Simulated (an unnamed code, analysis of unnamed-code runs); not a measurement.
## Li9S3N (Pm-3m): the host for defect calculations

Aim: the runs on the perfect crystal Li9S3N (Pm-3m) that a defect calculation needs first.

Program: the unnamed code. Level of theory: plane-wave PAW DFT, PBEsol; single point of the host's primitive cell on a dense mesh, in the first sound run; inputs show where later runs differ. Results are calculated unless marked as measured.

## 1. Starting point

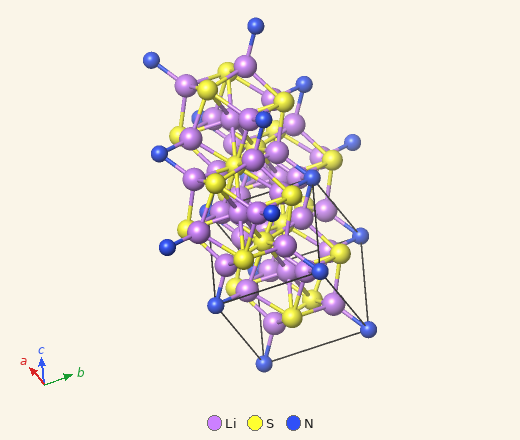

The starting structure, seen from a free direction (lithium purple, sulfur yellow, nitrogen blue). 2×1×2 cells are drawn. Some periodic images of atoms are drawn too.

As a file:

```
Li S N
1.0
     5.45473    0.00000    0.00000
     0.00000    5.45473    0.00000
     0.00000    0.00000    5.45473
Li S N
9 3 1
Direct
  0.78304 0.21696 0.78304
  0.21696 0.21696 0.21696
  0.78304 0.78304 0.78304
  0.21696 0.78304 0.21696
  0.78304 0.21696 0.21696
  0.78304 0.78304 0.21696
  0.50000 0.50000 0.50000
  0.21696 0.78304 0.78304
  0.21696 0.21696 0.78304
  0.50000 0.50000 0.00000
  0.00000 0.50000 0.50000
  0.50000 0.00000 0.50000
  0.00000 0.00000 0.00000
```

## 2. Primitive cell on a dense mesh

A dense mesh gives the host's converged energy, against which the supercell's sampling is tested.

dense/input.yaml

```yaml
crystal:
  lattice:
    - [5.4547280184, 0.0, 0.0]
    - [0.0, 5.4547280184, 0.0]
    - [0.0, 0.0, 5.4547280184]
  atoms:
    - { symbol: Li, position: [0.7830372633, 0.2169627367, 0.7830372633] }
    - { symbol: Li, position: [0.2169627367, 0.2169627367, 0.2169627367] }
    - { symbol: Li, position: [0.7830372633, 0.7830372633, 0.7830372633] }
    - { symbol: Li, position: [0.2169627367, 0.7830372633, 0.2169627367] }
    - { symbol: Li, position: [0.7830372633, 0.2169627367, 0.2169627367] }
    - { symbol: Li, position: [0.7830372633, 0.7830372633, 0.2169627367] }
    - { symbol: Li, position: [0.5, 0.5, 0.5] }
    - { symbol: Li, position: [0.2169627367, 0.7830372633, 0.7830372633] }
    - { symbol: Li, position: [0.2169627367, 0.2169627367, 0.7830372633] }
    - { symbol: S, position: [0.5, 0.5, 0.0] }
    - { symbol: S, position: [0.0, 0.5, 0.5] }
    - { symbol: S, position: [0.5, 0.0, 0.5] }
    - { symbol: "N", position: [0.0, 0.0, 0.0] }
basis:
  ecutwfc: 280
  xc_grid: 2
hamiltonian:
  xc: pbesol
kpoints:
  mp_grid: { grid: [5, 5, 5] }
scf:
  occupations: { method: fermi_dirac, width: 0.01 }
  max_iter: 80
```

Launch:

```
> dft run input.yaml --threads 4 --pin off --max-ram 7536MiB --backend cpu --events-out ev --progress --plain --runs-dir out
```

Numbers of over 12 decimals in the logs are rounded to 6 here.

Output:

```text
Warning: basis.ecutwfc = 280 eV is below the records' recommended 420 eV, and the density's cutoff is lower with it unless basis.ecutrho_ratio is high enough to keep the records' density cutoff: compare with a run at a higher cutoff
Engine: dft, aarch64-unknown-linux-gnu
Pseudopotentials: kind: paw
Pseudopotential: Li, paw, valence charge 3, recommended cutoff 420 eV (normal), Li.paw
Pseudopotential: S, paw, valence charge 6, recommended cutoff 420 eV (normal), S.paw
Pseudopotential: N, paw, valence charge 5, recommended cutoff 420 eV (normal), N.paw
Functional definition: PBEsol
  exchange = pbesol_x
  correlation = pbesol_c
Crystal: 13 atoms, lattice volume = 162.300 Å³
Basis set: ecut = 280 eV, 1743 PW (Γ), exchange–correlation on 60×60×60 points (8 copies of the dense FFT grid, shifted against one another)
Bands: 38, of which v1, the nominal top of the filled ones, is band 25 counted from 1 (24 counted from 0)
Symmetry: 48 space group operations
Space group: Pm-3m (ITA 221), of the structure as read, at distance tolerance 5.5e-5 Å
k-points: 10 of 125
Non-local potential: Li, projectors of the file, l = 0: 3, l = 1: 2, l = 2: 1
Non-local potential: S, projectors of the file, l = 0: 2, l = 1: 2, l = 2: 2
Non-local potential: N, projectors of the file, l = 0: 2, l = 1: 2, l = 2: 1
PAW form: soft (Blöchl's): semilocal exchange-correlation on the pseudo side does not see the compensation charge
PAW frozen core: S, regenerated for the run's functional, and the local potential with it (the file was generated under x = pbe(κ = 0.804, μ = 0.219515), c = pbe(β = 0.066725))
PAW frozen core: N, regenerated for the run's functional, and the local potential with it (the file was generated under x = pbe(κ = 0.804, μ = 0.219515), c = pbe(β = 0.066725))
PAW one-centre angular grid: Li, 110 points (default); XC on 64 Gauss nodes
PAW one-centre angular grid: S, 110 points (default); XC on 64 Gauss nodes
PAW one-centre angular grid: N, 110 points (default); XC on 64 Gauss nodes
Initial density: superposition of atomic densities (neutral atoms: chi_scale 0, normalization atom), corrected by the library's trained network
Initial wavefunctions: pseudopotential atomic-orbital guess
Functional: x = pbesol(κ = 0.804, μ = 0.123457), c = pbesol(β = 0.046)
SCF iter   1: F=—  HF=-4873.426749 eV  |F-HF|=—  |Δ(HF+E_count)|=         —  Δρ=1.03e-2  dr2=1.63e-1  ethr=1.77e-3  ⟨swp⟩=8.5  Hψ=2000  notcnv=0  defer=6
preconditioner: auto → Resta (q_TF=auto, 2.242 Å⁻¹)  ε∞=3.5  [insulator: Δε(μ)=2.186 eV  Ē_g=10.338 eV  σ=0.010 eV  W_gap=1.00  n_scr=26 (ndim 8)  ℏωp=16.5 eV  f_vac=0.000  D(μ)=0.00/eV (n_scr^D=0)  ε∞_Penn≈3.5]
SCF iter   2: F=—  HF=-4873.388696 eV  |F-HF|=—  |Δ(HF+E_count)|=   3.81e-2  Δρ=3.72e-3  dr2=2.20e-2  ethr=3.27e-4  ⟨swp⟩=2.0  Hψ=618  notcnv=0  defer=42
SCF iter   3: F=—  HF=-4873.384463 eV  |F-HF|=—  |Δ(HF+E_count)|=   4.23e-3  Δρ=6.27e-4  dr2=7.01e-4  ethr=4.40e-5  ⟨swp⟩=2.0  Hψ=474  notcnv=0  defer=13
automatic band count: iteration 3 solves 31 bands in place of 38: the levels show a gap, and the empty bands left out lie too high to hold charge; the band table lists the bands solved (type scf.n_extra_bands for more)
SCF iter   4: F=—  HF=-4873.384438 eV  |F-HF|=—  |Δ(HF+E_count)|=   2.53e-5  Δρ=1.14e-4  dr2=5.75e-5  ethr=1.40e-6  ⟨swp⟩=2.2  Hψ=421  notcnv=0  defer=13
SCF iter   5: F=—  HF=-4873.383091 eV  |F-HF|=—  |Δ(HF+E_count)|=   1.35e-3  Δρ=2.90e-5  dr2=1.47e-6  ethr=1.15e-7  ⟨swp⟩=2.0  Hψ=546  notcnv=0  defer=13
SCF iter   6: F=-4873.383091 eV  HF=-4873.383091 eV  |F-HF|=1.31e-8  |Δ(HF+E_count)|=   1.00e-7  Δρ=4.77e-6  dr2=4.55e-8  ethr=3.25e-10  ⟨swp⟩=3.0  Hψ=701  notcnv=0
SCF 1 converged in 6 iterations: F = -4873.383091 eV  dr2 = 4.55e-8
  greatest PAW one-centre occupation: 0.999 electrons in one spin orbital (limit 2), on the Li atom at site 8 (counted from 0), in its partial waves of l = 0
SCF converged after 6 iterations
Free energy (F): -4873.383091 eV
Harris-Foulkes:  -4873.383091 eV  (|F-HF|=1.31e-8)
Internal energy: -4873.383091 eV  (E = F + TS)
E sigma→0 (E₀):  -4873.383091 eV
Fermi energy:    4.874974 eV
--- Per-component energies (eV) ---
  E_band       = -743.679283
  E_kinetic    = 658.538484
  E_local      = -1588.363839  (includes V_loc(G=0)·N_el)
  E_nonlocal   = -168.633593
  E_hartree    = 482.935793
  E_xc         = -450.669934
  E_vxc        = -471.763660  (∫ρ·V_xc dr)
  E_paw        = -2051.076692  (= ΣΔE_a)
  E_vpaw       = -139.335408  (= ΣTr[D̂ρ^β])
  E_aug_tail   = 0.009509  (compensation charges beyond the density's cutoff)
  E_ewald      = -1756.336767
  E_core_change = 0.213947  (= ΣΔE_core)
  E_smearing   = -0.000000  (= −TS)
  E_closure    = 0.000000  (closes the sum)
  Σ components = -4873.383091   (vs F -4873.383091, Δ=0.00e0)
```

The job ended after 0.49 s (4 threads of Arm Neoverse V2, shared host; peak memory 0.39 GiB; 1.5 s of CPU time).

## 3. Self-consistent run

This step: plane-wave PAW DFT, PBEsol; single point of the defect-free supercell, a test of its k-points (unnamed code).

System of this step: Li9S3N (Pm-3m). The cell holds 78 atoms: 54 Li, 18 S and 6 N. Its edges and angles: a = 12.197 Å, b = 7.714 Å, c = 10.909 Å, α = 90.0°, β = 90.0°, γ = 108.4°.

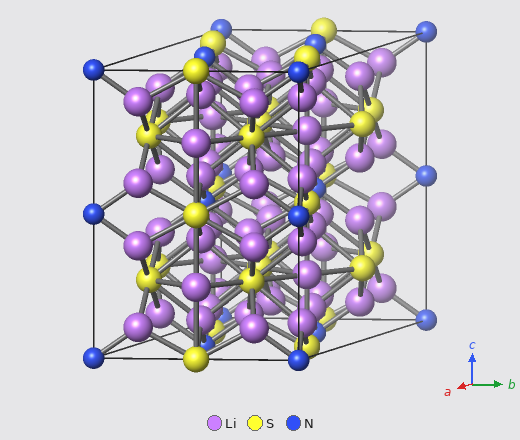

The cell of this step (lithium purple, sulfur yellow, nitrogen blue). Some periodic images of atoms are drawn too.

pristine.sampling/input.yaml

```yaml
crystal:
  lattice:
    - [10.9094560367, 5.4547280184, 0.0]
    - [-5.4547280184, 5.4547280184, 0.0]
    - [0.0, 0.0, 10.9094560367]
  atoms:
    - { symbol: Li, position: [0.0, 0.2169627367, 0.3915186316] }
    - { symbol: Li, position: [0.3333333333, 0.8836294034, 0.3915186316] }
    - { symbol: Li, position: [0.6666666667, 0.55029607, 0.3915186316] }
    - { symbol: Li, position: [0.1446418244, 0.0723209122, 0.1084813684] }
    - { symbol: Li, position: [0.4779751577, 0.7389875789, 0.1084813684] }
    - { symbol: Li, position: [0.8113084911, 0.4056542455, 0.1084813684] }
    - { symbol: Li, position: [0.1886915089, 0.5943457545, 0.3915186316] }
    - { symbol: Li, position: [0.5220248423, 0.2610124211, 0.3915186316] }
    - { symbol: Li, position: [0.8553581756, 0.9276790878, 0.3915186316] }
    - { symbol: Li, position: [0.0, 0.7830372633, 0.1084813684] }
    - { symbol: Li, position: [0.3333333333, 0.44970393, 0.1084813684] }
    - { symbol: Li, position: [0.6666666667, 0.1163705966, 0.1084813684] }
    - { symbol: Li, position: [0.0, 0.2169627367, 0.1084813684] }
    - { symbol: Li, position: [0.3333333333, 0.8836294034, 0.1084813684] }
    - { symbol: Li, position: [0.6666666667, 0.55029607, 0.1084813684] }
    - { symbol: Li, position: [0.1886915089, 0.5943457545, 0.1084813684] }
    - { symbol: Li, position: [0.5220248423, 0.2610124211, 0.1084813684] }
    - { symbol: Li, position: [0.8553581756, 0.9276790878, 0.1084813684] }
    - { symbol: Li, position: [0.0, 0.5, 0.25] }
    - { symbol: Li, position: [0.3333333333, 0.1666666667, 0.25] }
    - { symbol: Li, position: [0.6666666667, 0.8333333333, 0.25] }
    - { symbol: Li, position: [0.0, 0.7830372633, 0.3915186316] }
    - { symbol: Li, position: [0.3333333333, 0.44970393, 0.3915186316] }
    - { symbol: Li, position: [0.6666666667, 0.1163705966, 0.3915186316] }
    - { symbol: Li, position: [0.1446418244, 0.0723209122, 0.3915186316] }
    - { symbol: Li, position: [0.4779751577, 0.7389875789, 0.3915186316] }
    - { symbol: Li, position: [0.8113084911, 0.4056542455, 0.3915186316] }
    - { symbol: S, position: [0.0, 0.5, 0.0] }
    - { symbol: S, position: [0.3333333333, 0.1666666667, 0.0] }
    - { symbol: S, position: [0.6666666667, 0.8333333333, 0.0] }
    - { symbol: S, position: [0.1666666667, 0.3333333333, 0.25] }
    - { symbol: S, position: [0.5, 0.0, 0.25] }
    - { symbol: S, position: [0.8333333333, 0.6666666667, 0.25] }
    - { symbol: S, position: [0.1666666667, 0.8333333333, 0.25] }
    - { symbol: S, position: [0.5, 0.5, 0.25] }
    - { symbol: S, position: [0.8333333333, 0.1666666667, 0.25] }
    - { symbol: "N", position: [0.0, 0.0, 0.0] }
    - { symbol: "N", position: [0.3333333333, 0.6666666667, 0.0] }
    - { symbol: "N", position: [0.6666666667, 0.3333333333, 0.0] }
    - { symbol: Li, position: [0.0, 0.2169627367, 0.8915186316] }
    - { symbol: Li, position: [0.3333333333, 0.8836294034, 0.8915186316] }
    - { symbol: Li, position: [0.6666666667, 0.55029607, 0.8915186316] }
    - { symbol: Li, position: [0.1446418244, 0.0723209122, 0.6084813684] }
    - { symbol: Li, position: [0.4779751577, 0.7389875789, 0.6084813684] }
    - { symbol: Li, position: [0.8113084911, 0.4056542455, 0.6084813684] }
    - { symbol: Li, position: [0.1886915089, 0.5943457545, 0.8915186316] }
    - { symbol: Li, position: [0.5220248423, 0.2610124211, 0.8915186316] }
    - { symbol: Li, position: [0.8553581756, 0.9276790878, 0.8915186316] }
    - { symbol: Li, position: [0.0, 0.7830372633, 0.6084813684] }
    - { symbol: Li, position: [0.3333333333, 0.44970393, 0.6084813684] }
    - { symbol: Li, position: [0.6666666667, 0.1163705966, 0.6084813684] }
    - { symbol: Li, position: [0.0, 0.2169627367, 0.6084813684] }
    - { symbol: Li, position: [0.3333333333, 0.8836294034, 0.6084813684] }
    - { symbol: Li, position: [0.6666666667, 0.55029607, 0.6084813684] }
    - { symbol: Li, position: [0.1886915089, 0.5943457545, 0.6084813684] }
    - { symbol: Li, position: [0.5220248423, 0.2610124211, 0.6084813684] }
    - { symbol: Li, position: [0.8553581756, 0.9276790878, 0.6084813684] }
    - { symbol: Li, position: [0.0, 0.5, 0.75] }
    - { symbol: Li, position: [0.3333333333, 0.1666666667, 0.75] }
    - { symbol: Li, position: [0.6666666667, 0.8333333333, 0.75] }
    - { symbol: Li, position: [0.0, 0.7830372633, 0.8915186316] }
    - { symbol: Li, position: [0.3333333333, 0.44970393, 0.8915186316] }
    - { symbol: Li, position: [0.6666666667, 0.1163705966, 0.8915186316] }
    - { symbol: Li, position: [0.1446418244, 0.0723209122, 0.8915186316] }
    - { symbol: Li, position: [0.4779751577, 0.7389875789, 0.8915186316] }
    - { symbol: Li, position: [0.8113084911, 0.4056542455, 0.8915186316] }
    - { symbol: S, position: [0.0, 0.5, 0.5] }
    - { symbol: S, position: [0.3333333333, 0.1666666667, 0.5] }
    - { symbol: S, position: [0.6666666667, 0.8333333333, 0.5] }
    - { symbol: S, position: [0.1666666667, 0.3333333333, 0.75] }
    - { symbol: S, position: [0.5, 0.0, 0.75] }
    - { symbol: S, position: [0.8333333333, 0.6666666667, 0.75] }
    - { symbol: S, position: [0.1666666667, 0.8333333333, 0.75] }
    - { symbol: S, position: [0.5, 0.5, 0.75] }
    - { symbol: S, position: [0.8333333333, 0.1666666667, 0.75] }
    - { symbol: "N", position: [0.0, 0.0, 0.5] }
    - { symbol: "N", position: [0.3333333333, 0.6666666667, 0.5] }
    - { symbol: "N", position: [0.6666666667, 0.3333333333, 0.5] }
basis:
  ecutwfc: 280
  xc_grid: 2
hamiltonian:
  xc: pbesol
kpoints:
  mp_grid: { grid: [1, 1, 1] }
scf:
  occupations: { method: fermi_dirac, width: 0.01 }
  max_iter: 80
```

Output:

```text
[...]
Crystal: 78 atoms, lattice volume = 973.802 Å³
Basis set: ecut = 280 eV, 10397 PW (Γ), exchange–correlation on 144×90×120 points (8 copies of the dense FFT grid, shifted against one another)
Bands: 228, of which v1, the nominal top of the filled ones, is band 150 counted from 1 (149 counted from 0)
Symmetry: 48 space group operations
[...]
k-points: 1
[...]
SCF iter   1: F=—  HF=-29237.557195 eV  |F-HF|=—  |Δ(HF+E_count)|=         —  Δρ=8.87e-3  dr2=5.46e-1  ethr=1.77e-3  ⟨swp⟩=5.0  Hψ=868  notcnv=0  defer=49
[...]
SCF iter   6: F=-29237.399438 eV  HF=-29237.399438 eV  |F-HF|=1.37e-8  |Δ(HF+E_count)|=   1.05e-7  Δρ=3.69e-6  dr2=1.77e-7  ethr=3.25e-10  ⟨swp⟩=3.0  Hψ=399  notcnv=0
SCF 1 converged in 6 iterations: F = -29237.399438 eV  dr2 = 1.77e-7
[...]
SCF converged after 6 iterations
Free energy (F): -29237.399438 eV
[...]
Internal energy: -29237.399438 eV  (E = F + TS)
E sigma→0 (E₀):  -29237.399438 eV
Fermi energy:    4.917691 eV
[...]
```

It took 1.6 s on 4 threads; peak memory 0.67 GiB.

This step gave:

```yaml
energy_over_dense_mesh: 0.03717 eV/atom
```

[end of part 1 of 3]

[Logs are printed without paths, hosts, clocks, repeated set-up lines and the standing remarks that a program may print on its own settings, such as how far it seeks lower states.]

[Hosts, paths, dates, database ids (printed as entryN), source tags and the programs' standing remarks are cut or masked in the printed files.]

[Runs of the host that timed out are not shown.]

[For some hosts the program warned that the k-mesh of the response run may be too coarse for force constants and the static dielectric constant; such warnings are not always shown.]
